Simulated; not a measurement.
# C₂H₁₀BNSi: a spread of methods and bases

Aim: run C₂H₁₀BNSi under a spread of inputs, and see what each costs and gives.

The runs use an electronic-structure code, Gaussian basis; the settings change from run to run.

### 1 The geometry

The geometry comes from an earlier relaxation with PBE0-D4 in a triple-zeta def2 set; it is a stationary point, not always the lowest conformer.

15 atoms, charge 0, spin multiplicity 1.

Atoms are counted from 1 here; the program's logs count them from 0.

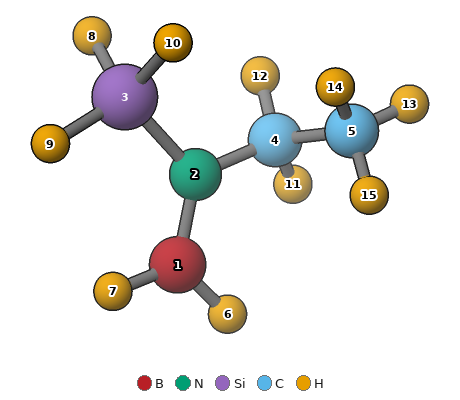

The geometry (boron red, nitrogen teal, silicon purple, carbon blue, hydrogen amber); atoms are numbered from 1 in the order of the file.

### 2 PBE/def2-TZVPP

Set apart from the defaults: unrestricted orbitals, atoms shaken by 0.08 Å, D4 dispersion.

in.yaml

```yaml
crystal:
  periodic: [false, false, false]
  atoms:
    - {symbol: B, position_ang: [1.087429, 1.656384, 0.013114]}
    - {symbol: N, position_ang: [0.671221, 0.351760, 0.074375]}
    - {symbol: Si, position_ang: [0.899144, -0.732878, 1.561666]}
    - {symbol: C, position_ang: [-0.051866, -0.304770, -1.071219]}
    - {symbol: C, position_ang: [-1.708480, -0.263231, -0.862503]}
    - {symbol: H, position_ang: [0.682677, 2.278527, -1.088031]}
    - {symbol: H, position_ang: [1.644470, 2.229234, 0.874342]}
    - {symbol: H, position_ang: [1.776977, -1.806576, 1.139674]}
    - {symbol: H, position_ang: [1.620151, 0.028718, 2.523829]}
    - {symbol: H, position_ang: [-0.356675, -1.062981, 1.956107]}
    - {symbol: H, position_ang: [0.133529, 0.119364, -1.727766]}
    - {symbol: H, position_ang: [0.120245, -1.531205, -1.022507]}
    - {symbol: H, position_ang: [-2.239248, -0.869029, -1.664140]}
    - {symbol: H, position_ang: [-1.998083, -0.676970, 0.278745]}
    - {symbol: H, position_ang: [-2.111154, 0.736565, -0.849840]}
basis:
  gaussian: {orbitals: def2-TZVPP}
magnetization: {spin_polarized: true, initial_magnetization: 0}
hamiltonian: {xc: {name: PBE}, dispersion: d4}
```

On the command line:

```sh
$ dft run in.yaml --threads 4 --pin off --events-out ev --progress --plain --max-ram 10444MiB
```

Log:

```text
Functional definition: PBE
  name "PBE"
  cite "Perdew, Burke & Ernzerhof, Phys. Rev. Lett. 77, 3865 (1996) doi:10.1103/PhysRevLett.77.3865"
  parent pbe
  parameter kappa = 0.804
  parameter beta = 0.06672455060314922
  exchange = pbe_x(kappa = kappa, mu = beta*pi^2/3)
  correlation = pbe_c(beta = beta)
1562 factors; their error is unknown
mean field evaluation 1: about -12254.4486 eV, gradient 5.6e1 eV
mean field evaluation 2: about -12198.0286 eV, gradient 1.1e2 eV
mean field evaluation 4: about -12268.6071 eV, gradient 1.4e1 eV
mean field evaluation 8: about -12269.4417 eV, gradient 2.4e-1 eV
mean field evaluation 16: about -12269.4014 eV, gradient 9.6e-3 eV
mean field -12269.40138765 eV, -450.8921844973 hartree, gradient 1.6e-5 eV, S^2 0.000000; 0 other end points of the search recorded, 0 dependent functions left out
reference -12269.40144134 eV, -450.8921864702 hartree; 24, 24 occupied and 282, 282 virtual orbitals, 1562 factors
Total energy: -12269.72117807 eV, -450.9039365783 hartree
```

Wall time 8 s (4 threads of Arm Neoverse N1, shared host); peak memory 0.53 GiB.

⟨S²⟩ 0.000.

### 3 revPBE0/def2-TZVPD

This run has finite nuclei, relativity set to scalar.

in.yaml

```yaml
crystal:
  periodic: [false, false, false]
  atoms:
    - {symbol: B, position_ang: [0.978524, 1.611722, -0.041399]}
    - {symbol: N, position_ang: [0.565407, 0.284719, 0.089125]}
    - {symbol: Si, position_ang: [0.914503, -0.671648, 1.511912]}
    - {symbol: C, position_ang: [-0.178188, -0.383103, -0.984293]}
    - {symbol: C, position_ang: [-1.680350, -0.268367, -0.809146]}
    - {symbol: H, position_ang: [0.741767, 2.198866, -1.061234]}
    - {symbol: H, position_ang: [1.563305, 2.140079, 0.859841]}
    - {symbol: H, position_ang: [1.755940, -1.836817, 1.124765]}
    - {symbol: H, position_ang: [1.615980, 0.173031, 2.503249]}
    - {symbol: H, position_ang: [-0.343278, -1.210704, 2.096914]}
    - {symbol: H, position_ang: [0.121949, 0.061811, -1.935809]}
    - {symbol: H, position_ang: [0.113845, -1.439433, -1.024308]}
    - {symbol: H, position_ang: [-2.201799, -0.788664, -1.616110]}
    - {symbol: H, position_ang: [-2.004559, -0.702810, 0.139163]}
    - {symbol: H, position_ang: [-1.984845, 0.780417, -0.823171]}
basis:
  gaussian: {orbitals: def2-TZVPD, nuclear_model: gaussian}
hamiltonian: {xc: {name: revPBE0}, pseudopotentials: {relativity: scalar}}
```

Same command.

Log:

```text
Functional definition: revPBE0
  name "revPBE0"
  cite "Zhang & Yang, Phys. Rev. Lett. 80, 890 (1998) doi:10.1103/PhysRevLett.80.890"
  cite "Adamo & Barone, J. Chem. Phys. 110, 6158 (1999) doi:10.1063/1.478522"
  cite "Perdew, Burke & Ernzerhof, Phys. Rev. Lett. 77, 3865 (1996) doi:10.1103/PhysRevLett.77.3865"
  parameter a = 0.25
  parameter kappa = 1.245
  parameter beta = 0.06672455060314922
  exchange = (1 - a)*pbe_x(kappa = kappa, mu = beta*pi^2/3) + a*exact_x
  correlation = pbe_c(beta = beta)
1498 factors; their error is unknown
mean field evaluation 1: about -12288.5265 eV, gradient 6.2e1 eV
mean field evaluation 2: about -12277.7803 eV, gradient 9.0e1 eV
mean field evaluation 4: about -12297.0803 eV, gradient 5.1e0 eV
mean field evaluation 8: about -12297.1331 eV, gradient 6.3e-2 eV
mean field evaluation 16: about -12297.1179 eV, gradient 3.3e-5 eV
mean field -12297.11793532 eV, -451.9107488372 hartree, gradient 3.3e-5 eV, S^2 0.000000; 0 other end points of the search recorded, 0 dependent functions left out
reference -12297.11799022 eV, -451.9107508545 hartree; 24, 24 occupied and 257, 257 virtual orbitals, 1498 factors
Total energy: -12297.11799022 eV, -451.9107508545 hartree
Relativity: scalar
```

It took 7 s on 4 threads of Arm Neoverse N1, shared host; peak memory 0.61 GiB.

### 4 wB97X-V/def2-TZVPD

This run has coordinates scaled by 0.92, finite nuclei, high accuracy.

in.yaml

```yaml
crystal:
  periodic: [false, false, false]
  atoms:
    - {symbol: B, position_ang: [0.900242, 1.482784, -0.038087]}
    - {symbol: N, position_ang: [0.520174, 0.261941, 0.081995]}
    - {symbol: Si, position_ang: [0.841342, -0.617916, 1.390959]}
    - {symbol: C, position_ang: [-0.163933, -0.352455, -0.905549]}
    - {symbol: C, position_ang: [-1.545922, -0.246898, -0.744414]}
    - {symbol: H, position_ang: [0.682426, 2.022956, -0.976335]}
    - {symbol: H, position_ang: [1.438240, 1.968872, 0.791054]}
    - {symbol: H, position_ang: [1.615465, -1.689871, 1.034784]}
    - {symbol: H, position_ang: [1.486702, 0.159189, 2.302989]}
    - {symbol: H, position_ang: [-0.315816, -1.113847, 1.929161]}
    - {symbol: H, position_ang: [0.112193, 0.056866, -1.780944]}
    - {symbol: H, position_ang: [0.104737, -1.324278, -0.942363]}
    - {symbol: H, position_ang: [-2.025655, -0.725571, -1.486821]}
    - {symbol: H, position_ang: [-1.844194, -0.646585, 0.128030]}
    - {symbol: H, position_ang: [-1.826058, 0.717984, -0.757317]}
basis:
  gaussian: {orbitals: def2-TZVPD, nuclear_model: gaussian}
hamiltonian: {xc: {name: wB97X-V}}
accuracy: high
output: {forces: true}
```

Launched as before.

Log:

```text
Functional definition: wB97X-V
  name "wB97X-V"
  cite "Mardirossian & Head-Gordon, Phys. Chem. Chem. Phys. 16, 9904 (2014) doi:10.1039/C3CP54374A"
  cite "Becke, J. Chem. Phys. 107, 8554 (1997) doi:10.1063/1.475007"
  cite "Vydrov & Van Voorhis, J. Chem. Phys. 133, 244103 (2010) doi:10.1063/1.3521275"
  parameter omega = 0.3/bohr
  parameter cx = 0.167
  parameter cx1 = 0.603
  parameter cx2 = 1.194
  parameter css0 = 0.556
  parameter css1 = -0.257
  parameter cos0 = 1.219
  parameter cos1 = -1.850
  parameter b = 6.0
  parameter c = 0.01
  exchange = spin_sum(e_x_unif_sr(omega)*poly(b97_u_x, 1 - cx, cx1, cx2)) + cx*exact_x_sr(omega) + exact_x_lr(omega)
  correlation = spin_sum(e_c_pw_same_spin*poly(b97_u_same, css0, css1))
      + integral(e_c_pw_opposite_spin*poly(b97_u_opposite, cos0, cos1)) + vv10(b, c)
4681 factors; integrals over basis functions are off by at most 3.8e-9 eV
707 factors; integrals over basis functions are off by at most 1.8e-9 eV
mean field evaluation 1: about -12271.6352 eV, gradient 5.9e1 eV
mean field evaluation 2: about -12273.4256 eV, gradient 5.1e1 eV
mean field evaluation 4: about -12278.5140 eV, gradient 2.1e0 eV
mean field evaluation 8: about -12278.6481 eV, gradient 1.2e-1 eV
mean field evaluation 16: about -12278.6482 eV, gradient 4.8e-5 eV
mean field -12278.64816318 eV, -451.2319972304 hartree, gradient 8.8e-8 eV, S^2 0.000000; 0 other end points of the search recorded, 0 dependent functions left out
the calculation of the forces begins
reference -12278.64816291 eV, -451.2319972205 hartree; 24, 24 occupied and 257, 257 virtual orbitals, 4681 factors
Total energy: -12278.64816291 eV, -451.2319972205 hartree
Atom 0 at     0.900242     1.482784    -0.038087 Å, force     1.279040     3.928199    -0.240777 eV/Å
Atom 1 at     0.520174     0.261941     0.081995 Å, force    -0.042426    -0.972217     0.528272 eV/Å
Atom 2 at     0.841342    -0.617916     1.390959 Å, force     0.621909    -1.266989     2.213850 eV/Å
Atom 3 at    -0.163933    -0.352455    -0.905549 Å, force     0.210333    -0.827161    -1.181683 eV/Å
Atom 4 at    -1.545922    -0.246898    -0.744414 Å, force    -1.208673    -0.093309    -0.075929 eV/Å
Atom 5 at     0.682426     2.022956    -0.976335 Å, force    -0.527828     1.561583    -2.482460 eV/Å
Atom 6 at     1.438240     1.968872     0.791054 Å, force     1.463973     1.471883     2.151262 eV/Å
Atom 7 at     1.615465    -1.689871     1.034784 Å, force     1.617436    -2.266724    -0.693319 eV/Å
Atom 8 at     1.486702     0.159189     2.302989 Å, force     1.381457     1.554491     2.039504 eV/Å
Atom 9 at    -0.315816    -1.113847     1.929161 Å, force    -2.382326    -1.083582     1.166720 eV/Å
Atom 10 at     0.112193     0.056866    -1.780944 Å, force     1.058465     1.389456    -3.554356 eV/Å
Atom 11 at     0.104737    -1.324278    -0.942363 Å, force     1.015302    -3.803795    -0.369213 eV/Å
Atom 12 at    -2.025655    -0.725571    -1.486821 Å, force    -1.998454    -1.805619    -2.804456 eV/Å
Atom 13 at    -1.844194    -0.646585     0.128030 Å, force    -1.289225    -1.519456     3.347911 eV/Å
Atom 14 at    -1.826058     0.717984    -0.757317 Å, force    -1.198983     3.733239    -0.045325 eV/Å
Dipole moment:    -0.173875    -0.242468    -0.126819 e Å
```

It took 2 min on 4 threads of Arm Neoverse N1, shared host; peak memory 3.2 GiB.

Largest force 4.138 eV/Å, dipole 1.56 D.

### 5 wB97X/6-31G*

in.yaml

```yaml
crystal:
  periodic: [false, false, false]
  atoms:
    - {symbol: B, position_ang: [0.978524, 1.611722, -0.041399]}
    - {symbol: N, position_ang: [0.565407, 0.284719, 0.089125]}
    - {symbol: Si, position_ang: [0.914503, -0.671648, 1.511912]}
    - {symbol: C, position_ang: [-0.178188, -0.383103, -0.984293]}
    - {symbol: C, position_ang: [-1.680350, -0.268367, -0.809146]}
    - {symbol: H, position_ang: [0.741767, 2.198866, -1.061234]}
    - {symbol: H, position_ang: [1.563305, 2.140079, 0.859841]}
    - {symbol: H, position_ang: [1.755940, -1.836817, 1.124765]}
    - {symbol: H, position_ang: [1.615980, 0.173031, 2.503249]}
    - {symbol: H, position_ang: [-0.343278, -1.210704, 2.096914]}
    - {symbol: H, position_ang: [0.121949, 0.061811, -1.935809]}
    - {symbol: H, position_ang: [0.113845, -1.439433, -1.024308]}
    - {symbol: H, position_ang: [-2.201799, -0.788664, -1.616110]}
    - {symbol: H, position_ang: [-2.004559, -0.702810, 0.139163]}
    - {symbol: H, position_ang: [-1.984845, 0.780417, -0.823171]}
basis:
  gaussian: {orbitals: "6-31G*"}
hamiltonian: {xc: {name: wB97X}}
output: {forces: true}
```

The command is unchanged.

Log:

```text
Functional definition: wB97X
  name "wB97X"
  cite "Chai & Head-Gordon, J. Chem. Phys. 128, 084106 (2008) doi:10.1063/1.2834918"
  cite "Becke, J. Chem. Phys. 107, 8554 (1997) doi:10.1063/1.475007"
  parameter omega = 0.3/bohr
  parameter cx = 0.157706
  parameter cx1 = 0.726479
  parameter cx2 = 1.04760
  parameter cx3 = -5.70635
  parameter cx4 = 13.2794
  parameter css1 = -4.33879
  parameter css2 = 18.2308
  parameter css3 = -31.7430
  parameter css4 = 17.2901
  parameter cos1 = 2.37031
  parameter cos2 = -11.3995
  parameter cos3 = 6.58405
  parameter cos4 = -3.78132
  # The coefficients of nought are those of the uniform gas.
  exchange = spin_sum(e_x_unif_sr(omega)*poly(b97_u_x, 1 - cx, cx1, cx2, cx3, cx4)) + cx*exact_x_sr(omega)
      + exact_x_lr(omega)
  correlation = spin_sum(e_c_pw_same_spin*poly(b97_u_same, 1, css1, css2, css3, css4))
      + integral(e_c_pw_opposite_spin*poly(b97_u_opposite, 1, cos1, cos2, cos3, cos4))
1052 factors; integrals over basis functions are off by at most 7.3e-4 eV
312 factors; integrals over basis functions are off by at most 3.9e-6 eV
mean field evaluation 1: about -12276.9265 eV, gradient 3.9e1 eV
mean field evaluation 2: about -12277.4397 eV, gradient 3.7e1 eV
mean field evaluation 4: about -12280.1326 eV, gradient 1.6e0 eV
mean field evaluation 8: about -12280.3492 eV, gradient 1.0e-1 eV
mean field evaluation 16: about -12280.3492 eV, gradient 4.1e-5 eV
mean field -12280.34921848 eV, -451.2945098593 hartree, gradient 4.1e-5 eV, S^2 0.000000; 0 other end points of the search recorded, 0 dependent functions left out
the calculation of the forces begins
reference -12280.34918923 eV, -451.2945087847 hartree; 24, 24 occupied and 75, 75 virtual orbitals, 1052 factors
Total energy: -12280.34918923 eV, -451.2945087847 hartree
Atom 0 at     0.978524     1.611722    -0.041399 Å, force     0.045199     0.211810    -0.035712 eV/Å
Atom 1 at     0.565407     0.284719     0.089125 Å, force    -0.016260    -0.081680    -0.007380 eV/Å
Atom 2 at     0.914503    -0.671648     1.511912 Å, force     0.029691    -0.140631     0.164233 eV/Å
Atom 3 at    -0.178188    -0.383103    -0.984293 Å, force     0.100590    -0.030012    -0.085491 eV/Å
Atom 4 at    -1.680350    -0.268367    -0.809146 Å, force    -0.118232     0.002786    -0.007845 eV/Å
Atom 5 at     0.741767     2.198866    -1.061234 Å, force    -0.015526     0.053306    -0.076415 eV/Å
Atom 6 at     1.563305     2.140079     0.859841 Å, force     0.048449     0.058966     0.059926 eV/Å
Atom 7 at     1.755940    -1.836817     1.124765 Å, force     0.013455    -0.011449     0.024184 eV/Å
Atom 8 at     1.615980     0.173031     2.503249 Å, force     0.007221    -0.007631     0.016183 eV/Å
Atom 9 at    -0.343278    -1.210704     2.096914 Å, force    -0.006051    -0.007667     0.024618 eV/Å
Atom 10 at     0.121949     0.061811    -1.935809 Å, force     0.012868     0.024356    -0.083276 eV/Å
Atom 11 at     0.113845    -1.439433    -1.024308 Å, force     0.023170    -0.085988    -0.021326 eV/Å
Atom 12 at    -2.201799    -0.788664    -1.616110 Å, force    -0.057977    -0.042880    -0.069986 eV/Å
Atom 13 at    -2.004559    -0.702810     0.139163 Å, force    -0.036993    -0.043282     0.097459 eV/Å
Atom 14 at    -1.984845     0.780417    -0.823171 Å, force    -0.029603     0.099997     0.000827 eV/Å
Dipole moment:    -0.153151    -0.263232    -0.075111 e Å
```

Wall time 6.5 s (4 threads of Arm Neoverse N1, shared host); peak memory 0.28 GiB.

Largest force 0.220 eV/Å, dipole 1.51 D.

### 6 B3LYP/def2-SVP

This run has a point charge of -1.00 e beside it.

Edit in.yaml of step 5 so:

```diff
@@ -19,4 +19,4 @@
 basis:
-  gaussian: {orbitals: "6-31G*"}
-hamiltonian: {xc: {name: wB97X}}
+  gaussian: {orbitals: def2-SVP, point_charges: [{charge: -1.00, position_ang: [4.544, -0.708, 0.601]}]}
+hamiltonian: {xc: {name: B3LYP}}
 output: {forces: true}
```

Launched as before.

Log:

```text
Functional definition: B3LYP
  name "B3LYP"
  cite "Stephens, Devlin, Chabalowski & Frisch, J. Phys. Chem. 98, 11623 (1994) doi:10.1021/j100096a001"
  cite "Becke, Phys. Rev. A 38, 3098 (1988) doi:10.1103/PhysRevA.38.3098"
  cite "Lee, Yang & Parr, Phys. Rev. B 37, 785 (1988) doi:10.1103/PhysRevB.37.785"
  cite "Vosko, Wilk & Nusair, Can. J. Phys. 58, 1200 (1980) doi:10.1139/p80-159"
  parameter a0 = 0.2
  parameter ax = 0.72
  parameter ac = 0.81
  exchange = (1 - a0 - ax)*slater_x + ax*b88_x + a0*exact_x
  correlation = (1 - ac)*vwn_rpa_c + ac*lyp_c
1256 factors; integrals over basis functions are off by at most 1.2e-3 eV
mean field evaluation 1: about -12269.3726 eV, gradient 5.7e1 eV
mean field evaluation 2: about -12260.0221 eV, gradient 8.4e1 eV
mean field evaluation 4: about -12277.1601 eV, gradient 4.3e0 eV
mean field evaluation 8: about -12277.3769 eV, gradient 3.3e-1 eV
mean field evaluation 16: about -12277.3771 eV, gradient 3.5e-5 eV
mean field -12277.37713515 eV, -451.1852878115 hartree, gradient 3.5e-5 eV, S^2 0.000000; 0 other end points of the search recorded, 0 dependent functions left out
the calculation of the forces begins
reference -12277.37741578 eV, -451.1852981245 hartree; 24, 24 occupied and 100, 100 virtual orbitals, 1256 factors
Total energy: -12277.37741578 eV, -451.1852981245 hartree
Atom 0 at     0.978524     1.611722    -0.041399 Å, force     0.228716    -0.101607     0.098744 eV/Å
Atom 1 at     0.565407     0.284719     0.089125 Å, force    -0.470978     0.276523    -0.385906 eV/Å
Atom 2 at     0.914503    -0.671648     1.511912 Å, force     1.259678    -0.507455     0.397638 eV/Å
Atom 3 at    -0.178188    -0.383103    -0.984293 Å, force     0.183664     0.146177     0.182832 eV/Å
Atom 4 at    -1.680350    -0.268367    -0.809146 Å, force     0.004713    -0.048253    -0.083392 eV/Å
Atom 5 at     0.741767     2.198866    -1.061234 Å, force    -0.088082     0.194188    -0.278783 eV/Å
Atom 6 at     1.563305     2.140079     0.859841 Å, force     0.019286     0.178585     0.136427 eV/Å
Atom 7 at     1.755940    -1.836817     1.124765 Å, force    -0.144077    -0.031101     0.028259 eV/Å
Atom 8 at     1.615980     0.173031     2.503249 Å, force    -0.143767     0.046933     0.109924 eV/Å
Atom 9 at    -0.343278    -1.210704     2.096914 Å, force    -0.331052     0.007953     0.092625 eV/Å
Atom 10 at     0.121949     0.061811    -1.935809 Å, force     0.062603     0.079719    -0.300550 eV/Å
Atom 11 at     0.113845    -1.439433    -1.024308 Å, force     0.079921    -0.265513    -0.045427 eV/Å
Atom 12 at    -2.201799    -0.788664    -1.616110 Å, force    -0.222278    -0.168104    -0.264503 eV/Å
Atom 13 at    -2.004559    -0.702810     0.139163 Å, force    -0.113235    -0.116325     0.276191 eV/Å
Atom 14 at    -1.984845     0.780417    -0.823171 Å, force    -0.123973     0.318413     0.002711 eV/Å
Dipole moment:     0.227039    -0.350013    -0.040531 e Å
```

Wall time 3.4 s (4 threads of Arm Neoverse N1, shared host); peak memory 0.26 GiB.

Largest force 1.415 eV/Å, dipole 2.01 D.

### 7 wB97X-V/def2-mTZVPP

Options: charge +1, multiplicity 2, restricted open-shell orbitals.

Edit in.yaml of step 6 so:

```diff
@@ -19,4 +19,6 @@
 basis:
-  gaussian: {orbitals: def2-SVP, point_charges: [{charge: -1.00, position_ang: [4.544, -0.708, 0.601]}]}
-hamiltonian: {xc: {name: B3LYP}}
+  gaussian: {orbitals: def2-mTZVPP}
+total_charge: 1
+magnetization: {spin_polarized: false, initial_magnetization: 1}
+hamiltonian: {xc: {name: wB97X-V}}
 output: {forces: true}
```

Same command.

Log:

```text
Functional definition: wB97X-V
  name "wB97X-V"
  cite "Mardirossian & Head-Gordon, Phys. Chem. Chem. Phys. 16, 9904 (2014) doi:10.1039/C3CP54374A"
  cite "Becke, J. Chem. Phys. 107, 8554 (1997) doi:10.1063/1.475007"
  cite "Vydrov & Van Voorhis, J. Chem. Phys. 133, 244103 (2010) doi:10.1063/1.3521275"
  parameter omega = 0.3/bohr
  parameter cx = 0.167
  parameter cx1 = 0.603
  parameter cx2 = 1.194
  parameter css0 = 0.556
  parameter css1 = -0.257
  parameter cos0 = 1.219
  parameter cos1 = -1.850
  parameter b = 6.0
  parameter c = 0.01
  exchange = spin_sum(e_x_unif_sr(omega)*poly(b97_u_x, 1 - cx, cx1, cx2)) + cx*exact_x_sr(omega) + exact_x_lr(omega)
  correlation = spin_sum(e_c_pw_same_spin*poly(b97_u_same, css0, css1))
      + integral(e_c_pw_opposite_spin*poly(b97_u_opposite, cos0, cos1)) + vv10(b, c)
1475 factors; integrals over basis functions are off by at most 1.2e-3 eV
393 factors; integrals over basis functions are off by at most 7.7e-6 eV
mean field evaluation 1: about -12257.6798 eV, gradient 7.4e1 eV
mean field evaluation 2: about -12257.8214 eV, gradient 7.4e1 eV
mean field evaluation 4: about -12270.7452 eV, gradient 9.5e0 eV
mean field evaluation 8: about -12271.2244 eV, gradient 2.3e0 eV
mean field evaluation 16: about -12271.2889 eV, gradient 4.2e-2 eV
mean field evaluation 32: about -12012.8585 eV, gradient 1.4e2 eV
mean field -12271.28902441 eV, -450.9615538686 hartree, gradient 2.8e-5 eV, S^2 0.750000; 4 other end points of the search recorded, 0 dependent functions left out
the calculation of the forces begins
reference -12271.28902208 eV, -450.9615537831 hartree; 24, 23 occupied and 134, 135 virtual orbitals, 1475 factors
Total energy: -12271.28902208 eV, -450.9615537831 hartree
Atom 0 at     0.978524     1.611722    -0.041399 Å, force     1.191657     4.363171    -0.623287 eV/Å
Atom 1 at     0.565407     0.284719     0.089125 Å, force    -2.002578    -3.465899    -1.213294 eV/Å
Atom 2 at     0.914503    -0.671648     1.511912 Å, force     0.824789    -1.256243     2.538566 eV/Å
Atom 3 at    -0.178188    -0.383103    -0.984293 Å, force     1.433905    -0.334808    -0.360801 eV/Å
Atom 4 at    -1.680350    -0.268367    -0.809146 Å, force    -1.086680     0.506124     0.529287 eV/Å
Atom 5 at     0.741767     2.198866    -1.061234 Å, force    -0.015923    -0.231578     0.218049 eV/Å
Atom 6 at     1.563305     2.140079     0.859841 Å, force    -0.124360    -0.243036    -0.146151 eV/Å
Atom 7 at     1.755940    -1.836817     1.124765 Å, force    -0.093836     0.204721    -0.380492 eV/Å
Atom 8 at     1.615980     0.173031     2.503249 Å, force    -0.108843     0.072550    -0.283733 eV/Å
Atom 9 at    -0.343278    -1.210704     2.096914 Å, force    -0.161807     0.192208    -0.403213 eV/Å
Atom 10 at     0.121949     0.061811    -1.935809 Å, force    -0.046193     0.316187    -0.037397 eV/Å
Atom 11 at     0.113845    -1.439433    -1.024308 Å, force    -0.067221    -0.069550     0.298088 eV/Å
Atom 12 at    -2.201799    -0.788664    -1.616110 Å, force     0.268412    -0.028876    -0.119869 eV/Å
Atom 13 at    -2.004559    -0.702810     0.139163 Å, force     0.058013    -0.070716     0.037390 eV/Å
Atom 14 at    -1.984845     0.780417    -0.823171 Å, force    -0.069336     0.045744    -0.053144 eV/Å
Dipole moment:    -0.010651    -0.072853    -0.150860 e Å
```

Wall time 37 s (4 threads of Arm Neoverse N1, shared host); peak memory 0.77 GiB.

Largest force 4.566 eV/Å.

(Continued in part 2 of 2.)
